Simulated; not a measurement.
**Geometry relaxation, with input and output: BH5O3 (part 1 of 2)**

BH5O3, SMILES [H][H].OB(O)O, computed with RKS PBE0-D4/def2-TZVP.

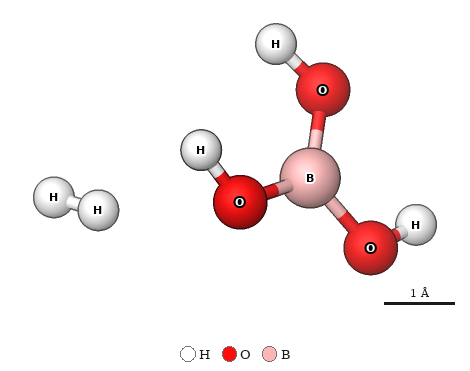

The starting structure (ball-and-stick view, seen at a tilt). Bond lengths as drawn: B–O 1.37 to 1.39 Å, H–H 0.77 Å and H–O 0.97 Å.

**Input file**
```yaml
crystal:
  periodic: [false, false, false]
  atoms:
    - {symbol: H, position_ang: [-0.461358, 0.355267, -2.927297]}
    - {symbol: H, position_ang: [-0.385677, 0.619731, -2.208073]}
    - {symbol: O, position_ang: [0.462001, 1.070868, 0.075092]}
    - {symbol: B, position_ang: [-0.028975, 0.016754, 0.820617]}
    - {symbol: O, position_ang: [-1.079315, 0.303963, 1.652896]}
    - {symbol: O, position_ang: [0.455377, -1.280753, 0.787283]}
    - {symbol: H, position_ang: [1.241252, 0.845796, -0.458173]}
    - {symbol: H, position_ang: [-1.372241, -0.501505, 2.112752]}
    - {symbol: H, position_ang: [1.168937, -1.430221, 0.144804]}
basis:
  gaussian: {orbitals: def2-TZVP}
hamiltonian: {xc: pbe0, dispersion: d4}
relax: {f_tol: 0.005, max_steps: 200}
```

Run as:
```bash
dft run in.yaml --threads 4 --pin off --events-out ev --progress --plain --max-ram 9574MiB
```

**What the program printed**
```
Functional definition: PBE0
  name "PBE0"
  cite "Adamo & Barone, J. Chem. Phys. 110, 6158 (1999) doi:10.1063/1.478522"
  cite "Perdew, Burke & Ernzerhof, Phys. Rev. Lett. 77, 3865 (1996) doi:10.1103/PhysRevLett.77.3865"
  parent pbe
  parameter a = 0.25
  parameter kappa = 0.804
  parameter beta = 0.06672455060314922
  exchange = (1 - a)*pbe_x(kappa = kappa, mu = beta*pi^2/3) + a*exact_x
  correlation = pbe_c(beta = beta)
842 factors; their error is unknown
mean field evaluation 1: about -6888.5881 eV, gradient 7.7e1 eV
mean field evaluation 2: about -6878.8613 eV, gradient 1.1e2 eV
mean field evaluation 4: about -6897.8133 eV, gradient 3.7e0 eV
mean field evaluation 8: about -6897.8355 eV, gradient 2.7e-2 eV
mean field evaluation 16: about -6897.8476 eV, gradient 2.9e-5 eV
mean field -6897.84760607 eV, -253.4912239942 hartree, gradient 2.9e-5 eV, S^2 0.000000; 0 other end points of the search recorded, 0 dependent functions left out
the calculation of the forces begins
reference -6897.84763656 eV, -253.4912251144 hartree; 17, 17 occupied and 137, 137 virtual orbitals, 842 factors
relax step   1: F+E_penalty+E_count = -6897.93400798 eV  Δ(F+E_penalty+E_count) = +0.000e0 eV  max|allowed force component| = 7.401e-1 eV/Å  Δτ_max = 0.0000 Å  (26 SCF iters, accepted)
these checks for a lower state are left out or cut short: starts, cluster_reference, orbital_swaps, neighbouring_geometries, increment
842 factors; their error is unknown
mean field -6897.88601371 eV, -253.4926354489 hartree, gradient 1.8e-5 eV, S^2 0.000000; 0 other end points of the search recorded, 0 dependent functions left out
[... from here on the field's lines of each further geometry are left out, up to the last ...]
relax step   2: F+E_penalty+E_count = -6897.97027483 eV  Δ(F+E_penalty+E_count) = -3.627e-2 eV  max|allowed force component| = 3.065e-1 eV/Å  Δτ_max = 0.1948 Å  (30 SCF iters, accepted)
relax step   3: F+E_penalty+E_count = -6897.97366957 eV  Δ(F+E_penalty+E_count) = -3.395e-3 eV  max|allowed force component| = 1.033e-1 eV/Å  Δτ_max = 0.0113 Å  (31 SCF iters, accepted)
relax step   4: F+E_penalty+E_count = -6897.97461844 eV  Δ(F+E_penalty+E_count) = -9.489e-4 eV  max|allowed force component| = 4.976e-2 eV/Å  Δτ_max = 0.0168 Å  (31 SCF iters, accepted)
relax step   5: F+E_penalty+E_count = -6897.97525242 eV  Δ(F+E_penalty+E_count) = -6.340e-4 eV  max|allowed force component| = 1.623e-2 eV/Å  Δτ_max = 0.0331 Å  (30 SCF iters, accepted)
relax step   6: F+E_penalty+E_count = -6897.97555816 eV  Δ(F+E_penalty+E_count) = -3.057e-4 eV  max|allowed force component| = 7.834e-3 eV/Å  Δτ_max = 0.0239 Å  (31 SCF iters, accepted)
relax step   7: F+E_penalty+E_count = -6897.97560334 eV  Δ(F+E_penalty+E_count) = -4.518e-5 eV  max|allowed force component| = 8.042e-3 eV/Å  Δτ_max = 0.0153 Å  (30 SCF iters, accepted)
relax step   8: F+E_penalty+E_count = -6897.97566876 eV  Δ(F+E_penalty+E_count) = -6.542e-5 eV  max|allowed force component| = 7.461e-3 eV/Å  Δτ_max = 0.0409 Å  (30 SCF iters, accepted)
relax step   9: F+E_penalty+E_count = -6897.97570805 eV  Δ(F+E_penalty+E_count) = -3.928e-5 eV  max|allowed force component| = 2.063e-2 eV/Å  Δτ_max = 0.0458 Å  (31 SCF iters, accepted)
relax step  10: F+E_penalty+E_count = -6897.97576758 eV  Δ(F+E_penalty+E_count) = -5.953e-5 eV  max|allowed force component| = 2.071e-2 eV/Å  Δτ_max = 0.0183 Å  (31 SCF iters, accepted)
relax step  11: F+E_penalty+E_count = -6897.97549049 eV  Δ(F+E_penalty+E_count) = +2.771e-4 eV  max|allowed force component| = 1.268e-1 eV/Å  Δτ_max = 0.1165 Å  (30 SCF iters, rejected (line search))
relax step  12: F+E_penalty+E_count = -6897.97598480 eV  Δ(F+E_penalty+E_count) = -2.172e-4 eV  max|allowed force component| = 2.648e-2 eV/Å  Δτ_max = 0.0571 Å  (29 SCF iters, accepted)
relax step  13: F+E_penalty+E_count = -6897.97606888 eV  Δ(F+E_penalty+E_count) = -8.409e-5 eV  max|allowed force component| = 7.019e-2 eV/Å  Δτ_max = 0.0992 Å  (30 SCF iters, accepted)
relax step  14: F+E_penalty+E_count = -6897.97628583 eV  Δ(F+E_penalty+E_count) = -2.169e-4 eV  max|allowed force component| = 4.493e-2 eV/Å  Δτ_max = 0.0046 Å  (31 SCF iters, accepted)
relax step  15: F+E_penalty+E_count = -6897.97650470 eV  Δ(F+E_penalty+E_count) = -2.189e-4 eV  max|allowed force component| = 2.409e-3 eV/Å  Δτ_max = 0.0172 Å  (31 SCF iters, accepted)
relax step  16: F+E_penalty+E_count = -6897.97679378 eV  Δ(F+E_penalty+E_count) = -2.891e-4 eV  max|allowed force component| = 1.312e-2 eV/Å  Δτ_max = 0.0567 Å  (29 SCF iters, accepted)
relax step  17: F+E_penalty+E_count = -6897.97705917 eV  Δ(F+E_penalty+E_count) = -2.654e-4 eV  max|allowed force component| = 1.937e-2 eV/Å  Δτ_max = 0.0511 Å  (29 SCF iters, accepted)
relax step  18: F+E_penalty+E_count = -6897.97522782 eV  Δ(F+E_penalty+E_count) = +1.831e-3 eV  max|allowed force component| = 2.025e-1 eV/Å  Δτ_max = 0.1963 Å  (28 SCF iters, rejected (line search))
relax step  19: F+E_penalty+E_count = -6897.95175923 eV  Δ(F+E_penalty+E_count) = +2.530e-2 eV  max|allowed force component| = 8.942e-1 eV/Å  Δτ_max = 0.0423 Å  (30 SCF iters, rejected (line search))
relax step  20: F+E_penalty+E_count = -6897.97723215 eV  Δ(F+E_penalty+E_count) = -1.730e-4 eV  max|allowed force component| = 1.662e-3 eV/Å  Δτ_max = 0.0202 Å  (31 SCF iters, accepted)
relax step  21: F+E_penalty+E_count = -6897.97778047 eV  Δ(F+E_penalty+E_count) = -5.483e-4 eV  max|allowed force component| = 3.750e-2 eV/Å  Δτ_max = 0.0998 Å  (30 SCF iters, accepted)
relax step  22: F+E_penalty+E_count = -6897.97704396 eV  Δ(F+E_penalty+E_count) = +7.365e-4 eV  max|allowed force component| = 1.557e-1 eV/Å  Δτ_max = 0.1295 Å  (30 SCF iters, rejected (line search))
relax step  23: F+E_penalty+E_count = -6897.97823944 eV  Δ(F+E_penalty+E_count) = -4.590e-4 eV  max|allowed force component| = 5.182e-2 eV/Å  Δτ_max = 0.0628 Å  (29 SCF iters, accepted)
relax step  24: F+E_penalty+E_count = -6897.97873444 eV  Δ(F+E_penalty+E_count) = -4.950e-4 eV  max|allowed force component| = 6.034e-2 eV/Å  Δτ_max = 0.0733 Å  (30 SCF iters, accepted)
relax step  25: F+E_penalty+E_count = -6897.97897593 eV  Δ(F+E_penalty+E_count) = -2.415e-4 eV  max|allowed force component| = 9.102e-2 eV/Å  Δτ_max = 0.0642 Å  (29 SCF iters, accepted)
relax step  26: F+E_penalty+E_count = -6897.97946512 eV  Δ(F+E_penalty+E_count) = -4.892e-4 eV  max|allowed force component| = 6.908e-2 eV/Å  Δτ_max = 0.0286 Å  (31 SCF iters, accepted)
relax step  27: F+E_penalty+E_count = -6897.98022628 eV  Δ(F+E_penalty+E_count) = -7.612e-4 eV  max|allowed force component| = 5.785e-2 eV/Å  Δτ_max = 0.0409 Å  (29 SCF iters, accepted)
relax step  28: F+E_penalty+E_count = -6897.98091835 eV  Δ(F+E_penalty+E_count) = -6.921e-4 eV  max|allowed force component| = 1.394e-1 eV/Å  Δτ_max = 0.0991 Å  (30 SCF iters, accepted)
relax step  29: F+E_penalty+E_count = -6897.98160100 eV  Δ(F+E_penalty+E_count) = -6.826e-4 eV  max|allowed force component| = 9.365e-2 eV/Å  Δτ_max = 0.0249 Å  (31 SCF iters, accepted)
relax step  30: F+E_penalty+E_count = -6897.98259701 eV  Δ(F+E_penalty+E_count) = -9.960e-4 eV  max|allowed force component| = 4.430e-2 eV/Å  Δτ_max = 0.0605 Å  (29 SCF iters, accepted)
relax step  31: F+E_penalty+E_count = -6897.98335481 eV  Δ(F+E_penalty+E_count) = -7.578e-4 eV  max|allowed force component| = 1.124e-1 eV/Å  Δτ_max = 0.1347 Å  (30 SCF iters, accepted)
relax step  32: F+E_penalty+E_count = -6897.98419098 eV  Δ(F+E_penalty+E_count) = -8.362e-4 eV  max|allowed force component| = 1.076e-1 eV/Å  Δτ_max = 0.0260 Å  (31 SCF iters, accepted)
relax step  33: F+E_penalty+E_count = -6897.98484332 eV  Δ(F+E_penalty+E_count) = -6.523e-4 eV  max|allowed force component| = 8.423e-2 eV/Å  Δτ_max = 0.0349 Å  (31 SCF iters, accepted)
relax step  34: F+E_penalty+E_count = -6897.98540723 eV  Δ(F+E_penalty+E_count) = -5.639e-4 eV  max|allowed force component| = 1.186e-1 eV/Å  Δτ_max = 0.0747 Å  (30 SCF iters, accepted)
relax step  35: F+E_penalty+E_count = -6897.98586978 eV  Δ(F+E_penalty+E_count) = -4.625e-4 eV  max|allowed force component| = 8.866e-2 eV/Å  Δτ_max = 0.0242 Å  (31 SCF iters, accepted)
relax step  36: F+E_penalty+E_count = -6897.98643056 eV  Δ(F+E_penalty+E_count) = -5.608e-4 eV  max|allowed force component| = 7.597e-2 eV/Å  Δτ_max = 0.0402 Å  (30 SCF iters, accepted)
relax step  37: F+E_penalty+E_count = -6897.98687100 eV  Δ(F+E_penalty+E_count) = -4.404e-4 eV  max|allowed force component| = 1.098e-1 eV/Å  Δτ_max = 0.0615 Å  (30 SCF iters, accepted)
relax step  38: F+E_penalty+E_count = -6897.98713022 eV  Δ(F+E_penalty+E_count) = -2.592e-4 eV  max|allowed force component| = 1.083e-1 eV/Å  Δτ_max = 0.0334 Å  (30 SCF iters, accepted)
relax step  39: F+E_penalty+E_count = -6897.98742281 eV  Δ(F+E_penalty+E_count) = -2.926e-4 eV  max|allowed force component| = 8.155e-2 eV/Å  Δτ_max = 0.0308 Å  (30 SCF iters, accepted)
relax step  40: F+E_penalty+E_count = -6897.98777596 eV  Δ(F+E_penalty+E_count) = -3.532e-4 eV  max|allowed force component| = 5.896e-2 eV/Å  Δτ_max = 0.0474 Å  (30 SCF iters, accepted)
relax step  41: F+E_penalty+E_count = -6897.98796870 eV  Δ(F+E_penalty+E_count) = -1.927e-4 eV  max|allowed force component| = 7.633e-2 eV/Å  Δτ_max = 0.0475 Å  (30 SCF iters, accepted)
relax step  42: F+E_penalty+E_count = -6897.98806552 eV  Δ(F+E_penalty+E_count) = -9.682e-5 eV  max|allowed force component| = 5.345e-2 eV/Å  Δτ_max = 0.0136 Å  (31 SCF iters, accepted)
relax step  43: F+E_penalty+E_count = -6897.98820342 eV  Δ(F+E_penalty+E_count) = -1.379e-4 eV  max|allowed force component| = 3.067e-2 eV/Å  Δτ_max = 0.0285 Å  (30 SCF iters, accepted)
relax step  44: F+E_penalty+E_count = -6897.98831129 eV  Δ(F+E_penalty+E_count) = -1.079e-4 eV  max|allowed force component| = 3.017e-2 eV/Å  Δτ_max = 0.0416 Å  (30 SCF iters, accepted)
relax step  45: F+E_penalty+E_count = -6897.98835746 eV  Δ(F+E_penalty+E_count) = -4.616e-5 eV  max|allowed force component| = 4.547e-2 eV/Å  Δτ_max = 0.0286 Å  (30 SCF iters, accepted)
relax step  46: F+E_penalty+E_count = -6897.98838585 eV  Δ(F+E_penalty+E_count) = -2.839e-5 eV  max|allowed force component| = 2.920e-2 eV/Å  Δτ_max = 0.0019 Å  (33 SCF iters, accepted)
relax step  47: F+E_penalty+E_count = -6897.98842886 eV  Δ(F+E_penalty+E_count) = -4.301e-5 eV  max|allowed force component| = 9.110e-3 eV/Å  Δτ_max = 0.0162 Å  (31 SCF iters, accepted)
relax step  48: F+E_penalty+E_count = -6897.98844885 eV  Δ(F+E_penalty+E_count) = -1.999e-5 eV  max|allowed force component| = 4.061e-3 eV/Å  Δτ_max = 0.0185 Å  (31 SCF iters, accepted)
relax step  49: F+E_penalty+E_count = -6897.98844830 eV  Δ(F+E_penalty+E_count) = +5.467e-7 eV  max|allowed force component| = 2.981e-2 eV/Å  Δτ_max = 0.0353 Å  (30 SCF iters, rejected (line search))
relax step  50: F+E_penalty+E_count = -6897.98846080 eV  Δ(F+E_penalty+E_count) = -1.195e-5 eV  max|allowed force component| = 8.310e-3 eV/Å  Δτ_max = 0.0175 Å  (31 SCF iters, accepted)
relax step  51: F+E_penalty+E_count = -6897.98846531 eV  Δ(F+E_penalty+E_count) = -4.514e-6 eV  max|allowed force component| = 1.168e-2 eV/Å  Δτ_max = 0.0165 Å  (31 SCF iters, accepted)
relax step  52: F+E_penalty+E_count = -6897.98846781 eV  Δ(F+E_penalty+E_count) = -2.504e-6 eV  max|allowed force component| = 5.967e-3 eV/Å  Δτ_max = 0.0031 Å  (32 SCF iters, accepted)
the calculation of the forces begins
reference -6897.90228114 eV, -253.4932332660 hartree; 17, 17 occupied and 137, 137 virtual orbitals, 842 factors
relax step  53: F+E_penalty+E_count = -6897.98846924 eV  Δ(F+E_penalty+E_count) = -1.430e-6 eV  max|allowed force component| = 2.929e-3 eV/Å  Δτ_max = 0.0044 Å  (32 SCF iters, accepted)
842 factors; their error is unknown
mean field evaluation 384: about -6897.9023 eV, gradient 9.1e-5 eV
```

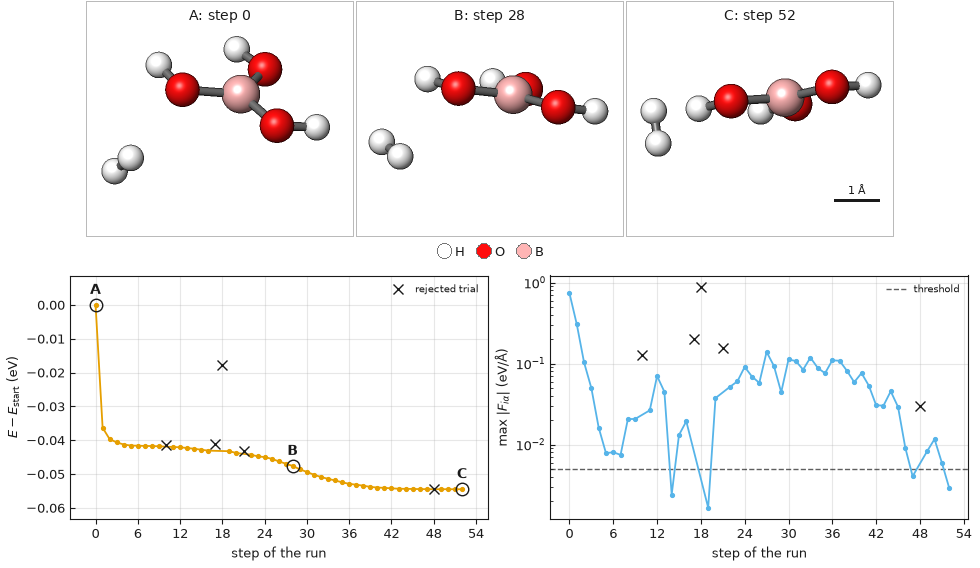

Frames of the relaxation (ball-and-stick view, seen at a tilt) above the curves, on which the letters mark them (the first geometry is step 0 here and step 1 in the log).

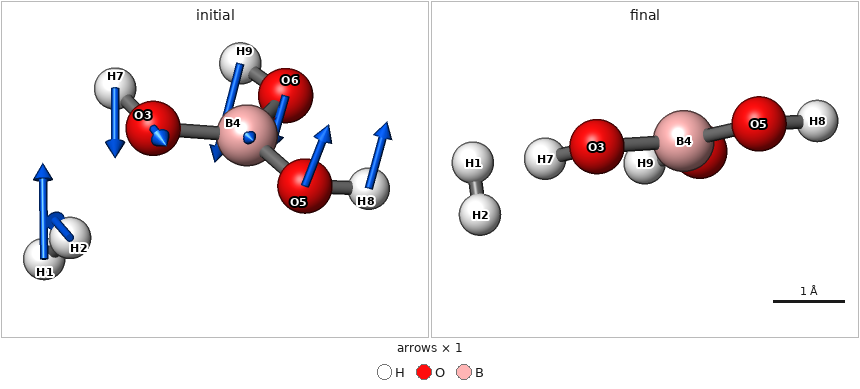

Before (left) and after (right) the relaxation, at one scale (ball-and-stick view, seen at a tilt). The blue arrows give the displacements, at true length. After 52 geometry steps the energy has fallen by 0.054 eV. Largest force component: 0.74 eV/Å at the start, 0.0029 eV/Å at the end. The line search rejected the trial steps at points 10, 17, 18, 21, 48 (counted from 0) and went back. The largest move after the best rigid fit is that of H9, 1.45 Å. Largest moves by element: H 1.45 Å, O 0.95 Å, B 0.21 Å. Distances before and after: H1–H2 0.770 → 0.748 Å, O3–B4 1.381 → 1.367 Å, O3–H7 0.971 → 0.957 Å, B4–O5 1.371 → 1.360 Å. (Atoms are counted from 1 in the order of the input.)

```
mean field -6897.90225177 eV, -253.4932321866 hartree, gradient 1.8e-5 eV, S^2 0.000000; 1 other end points of the search recorded, 0 dependent functions left out
the calculation of the forces begins
reference -6897.90228114 eV, -253.4932332660 hartree; 17, 17 occupied and 137, 137 virtual orbitals, 842 factors
Total energy: -6897.98849861 eV, -253.4964016995 hartree
Atom 0 at     0.829222    -0.035464    -2.634580 Å, force     0.002923    -0.000701     0.000548 eV/Å
Atom 1 at     0.110937     0.136289    -2.751629 Å, force    -0.002929     0.000711    -0.000586 eV/Å
Atom 2 at     0.244898     1.280486     0.373420 Å, force     0.000702     0.000139     0.001755 eV/Å
Atom 3 at    -0.138583     0.108874     0.963761 Å, force    -0.002342    -0.000635    -0.001821 eV/Å
Atom 4 at    -0.363449     0.148098     2.304683 Å, force     0.000761     0.001161     0.000875 eV/Å
Atom 5 at    -0.310644    -1.087989     0.306159 Å, force     0.000496    -0.000677     0.002247 eV/Å
Atom 6 at     0.396491     1.225637    -0.569832 Å, force     0.000146     0.000007    -0.001076 eV/Å
Atom 7 at    -0.628029    -0.709115     2.643857 Å, force     0.000061    -0.000504    -0.000678 eV/Å
Atom 8 at    -0.140841    -1.066917    -0.635938 Å, force     0.000181     0.000499    -0.001265 eV/Å
Dipole moment:     0.029448    -0.304366    -0.586764 e Å
```

**Trajectory as extended XYZ (Å, eV, eV/Å), 24 of the 53 frames kept, from step=1 to step=53**
```
9
Properties=species:S:1:pos:R:3:forces:R:3 step=1 energy=-6897.93401
H    -0.4614    0.3553   -2.9273    0.0819   0.2464   0.6858
H    -0.3857    0.6197   -2.2081   -0.1104  -0.2518  -0.7401
O     0.4620    1.0709    0.0751    0.4069  -0.6084  -0.0547
B    -0.0290    0.0168    0.8206   -0.0616   0.1764   0.0398
O    -1.0793    0.3040    1.6529    0.2061  -0.7297  -0.0120
O     0.4554   -1.2808    0.7873    0.3656   0.3394  -0.4860
H     1.2413    0.8458   -0.4582   -0.5297   0.1920   0.3585
H    -1.3722   -0.5015    2.1128    0.1579   0.5585  -0.2719
H     1.1689   -1.4302    0.1448   -0.5166   0.0772   0.4805
9
Properties=species:S:1:pos:R:3:forces:R:3 step=3 energy=-6897.97367
H    -0.5027    0.3587   -3.0780    0.0042  -0.0268  -0.0525
H    -0.4660    0.6355   -2.3869   -0.0061   0.0283   0.0534
O     0.5095    1.0676    0.1615   -0.0037  -0.1033   0.0271
B    -0.0099    0.0131    0.8647   -0.0087   0.0908   0.0458
O    -1.0636    0.2892    1.6800    0.0352  -0.0723  -0.0383
O     0.4550   -1.2812    0.8105   -0.0067   0.0601  -0.0392
H     1.2796    0.8527   -0.3646    0.0050   0.0394  -0.0271
H    -1.3739   -0.5058    2.1187   -0.0321   0.0267   0.0233
H     1.1720   -1.4300    0.1938    0.0129  -0.0429   0.0075
```

Timing: a run of the PBE0-D4/def2-TZVP relaxation behind this (9 atoms in its input) took 63 s of wall time on 4 threads of Arm Neoverse V1. The host was shared with other jobs. The program was a development build.
